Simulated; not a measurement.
**CuI2 (doublet): one molecule under many settings**

How do the results and run time of CuI2 (doublet) respond when the settings are drawn wide?

Method: the settings change from run to run; program: unnamed code, Gaussian basis.

3 further runs of the same task are left out: 1 for a known fault of the program, 1 that didn't finish, 1 set aside as unsound or not needed.

## (1) The relaxed structure

The structure was relaxed beforehand with PBE-D4 in a triple-zeta def2 set. I takes a core potential in def2 sets; no spin-orbit term is included.

3 atoms, charge 0, spin multiplicity 2.

Atoms are counted from 1 here; the program's logs count them from 0.

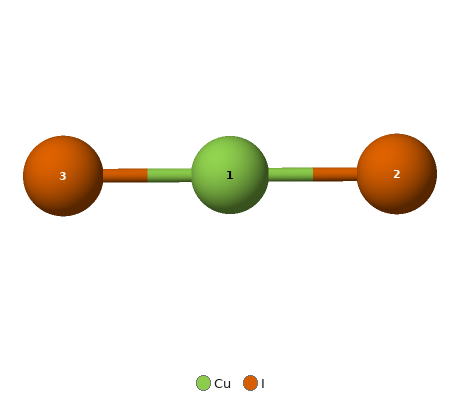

The structure; copper green, iodine orange; atoms are numbered from 1 in the order of the file.

## (2) wB97/def2-mTZVP

This run has restricted open-shell orbitals, a point charge of -1.00 e beside it.

The input, in.yaml:

```yaml
crystal:
  periodic: [false, false, false]
  atoms:
    - {symbol: Cu, position_ang: [0.000052, 0.000031, 0.000004]}
    - {symbol: I, position_ang: [-0.015659, -0.019688, 2.403254]}
    - {symbol: I, position_ang: [0.015607, 0.019657, -2.403259]}
basis:
  gaussian: {orbitals: def2-mTZVP, point_charges: [{charge: -1.00, position_ang: [4.450, 0.871, -0.564]}]}
magnetization: {spin_polarized: false, initial_magnetization: 1}
hamiltonian: {xc: {name: wB97}}
output: {forces: true}
```

Started as:

```
$ dft run in.yaml --threads 4 --pin off --events-out ev --progress --plain --max-ram 3916MiB
```

Log, cut to the lines that bear on the results:

```text
Functional definition: wB97
  name "wB97"
  cite "Chai & Head-Gordon, J. Chem. Phys. 128, 084106 (2008) doi:10.1063/1.2834918"
  cite "Becke, J. Chem. Phys. 107, 8554 (1997) doi:10.1063/1.475007"
[...]
  # The coefficients of nought are those of the uniform gas.
[...]
      + integral(e_c_pw_opposite_spin*poly(b97_u_opposite, 1, cos1, cos2, cos3, cos4))
1005 factors; their error is unknown
308 factors; integrals over basis functions are off by at most 1.3e-4 eV
[...]
mean field -60846.14927284 eV, -2236.0547427755 hartree, gradient 9.7e-6 eV, S^2 0.750000; 8 other end points of the search recorded, 0 dependent functions left out
[...]
reference -60846.14926401 eV, -2236.0547424510 hartree; 40, 39 occupied and 65, 66 virtual orbitals, 1005 factors
Total energy: -60846.14926401 eV, -2236.0547424510 hartree
Atom 0 at     0.000052     0.000031     0.000004 Å, force     0.257318     0.050252    -0.020712 eV/Å
Atom 1 at    -0.015659    -0.019688     2.403254 Å, force    -0.147954    -0.028194    -0.089755 eV/Å
Atom 2 at     0.015607     0.019657    -2.403259 Å, force     0.046416     0.007698     0.196700 eV/Å
Dipole moment:     0.291445     0.062543    -0.830509 e Å
```

It took 12 s on 4 threads of Intel Xeon Platinum 8488C, shared host.

Largest force 0.263 eV/Å, dipole 4.24 D.

## (3) PBE/def2-SVP

Options: restricted open-shell orbitals, atoms shaken by 0.08 Å, a point charge of 0.50 e beside it, the search for lower states set to light.

The input, in.yaml:

```yaml
crystal:
  periodic: [false, false, false]
  atoms:
    - {symbol: Cu, position_ang: [-0.117205, -0.094343, 0.027188]}
    - {symbol: I, position_ang: [0.130750, 0.054113, 2.387159]}
    - {symbol: I, position_ang: [-0.030677, 0.040464, -2.318005]}
basis:
  gaussian: {orbitals: def2-SVP, point_charges: [{charge: 0.50, position_ang: [4.155, -0.723, -0.903]}]}
magnetization: {spin_polarized: false, initial_magnetization: 1}
hamiltonian: {xc: {name: PBE}}
scf: {lower_state_search: light}
output: {forces: true}
```

Same command.

Log, cut to the lines that bear on the results:

```text
Functional definition: PBE
  name "PBE"
  cite "Perdew, Burke & Ernzerhof, Phys. Rev. Lett. 77, 3865 (1996) doi:10.1103/PhysRevLett.77.3865"
  parent pbe
[...]
1016 factors; their error is unknown
[...]
mean field -60830.91664480 eV, -2235.4949540201 hartree, gradient 7.8e-8 eV, S^2 0.750000; 12 other end points of the search recorded, 0 dependent functions left out
[...]
reference -60830.91668641 eV, -2235.4949555495 hartree; 40, 39 occupied and 43, 44 virtual orbitals, 1016 factors
Total energy: -60830.91668641 eV, -2235.4949555495 hartree
Atom 0 at    -0.117205    -0.094343     0.027188 Å, force    -0.037525    -0.005247     0.337216 eV/Å
Atom 1 at     0.130750     0.054113     2.387159 Å, force     0.023290    -0.005718     0.405798 eV/Å
Atom 2 at    -0.030677     0.040464    -2.318005 Å, force     0.041683     0.004561    -0.730212 eV/Å
Dipole moment:    -0.167189    -0.012418     0.089397 e Å
```

It took 7 s on 4 threads of Intel Xeon Platinum 8488C, shared host.

Largest force 0.731 eV/Å, dipole 0.91 D.

## (4) PBE0/def2-TZVPD

Options: D3(BJ) with three-body dispersion.

The input, in.yaml:

```yaml
crystal:
  periodic: [false, false, false]
  atoms:
    - {symbol: Cu, position_ang: [0.000052, 0.000031, 0.000004]}
    - {symbol: I, position_ang: [-0.015659, -0.019688, 2.403254]}
    - {symbol: I, position_ang: [0.015607, 0.019657, -2.403259]}
basis:
  gaussian: {orbitals: def2-TZVPD}
magnetization: {spin_polarized: true, initial_magnetization: 1}
hamiltonian: {xc: {name: PBE0}, dispersion: d3bjatm}
scf: {omitted_lower_state_checks: [starts]}
```

The command is unchanged.

Log, cut to the lines that bear on the results:

```text
Functional definition: PBE0
  name "PBE0"
  cite "Adamo & Barone, J. Chem. Phys. 110, 6158 (1999) doi:10.1063/1.478522"
  cite "Perdew, Burke & Ernzerhof, Phys. Rev. Lett. 77, 3865 (1996) doi:10.1103/PhysRevLett.77.3865"
  parent pbe
[...]
1466 factors; their error is unknown
[...]
mean field -60839.32180853 eV, -2235.8038380902 hartree, gradient 9.0e-6 eV, S^2 0.757035; 0 other end points of the search recorded, 0 dependent functions left out
reference -60839.32184118 eV, -2235.8038392899 hartree; 40, 39 occupied and 126, 127 virtual orbitals, 1466 factors
Total energy: -60839.41622035 eV, -2235.8073076603 hartree
Checks for a lower state left out: starts
```

Run time: 25 s. Hardware: 4 threads of Intel Xeon Platinum 8488C, shared host; peak memory 1.1 GiB.

⟨S²⟩ 0.757.

## (5) All runs side by side

| level | charge | multiplicity | geometry | functions | energy (eV) | time |
| --- | --- | --- | --- | --- | --- | --- |
| wB97/def2-mTZVP | 0 | 2 | relaxed, point charge | 105 | -60846.149 | 12 s |
| PBE/def2-SVP | 0 | 2 | shaken, point charge | 83 | -60830.917 | 7 s |
| PBE0/def2-TZVPD | 0 | 2 | relaxed | 166 | -60839.416 | 25 s |

## (6) What came out

| quantity | value |
| --- | --- |
| runs | 3 |
| quickest | PBE/def2-SVP, 7 s |
| slowest | PBE0/def2-TZVPD, 25 s |

**Reading.** The runs differ in state or geometry as well as level, so their energies can't be set against each other. PBE0/def2-TZVPD took 4 times as long as PBE/def2-SVP. The jobs differ in tasks and options as well as level.
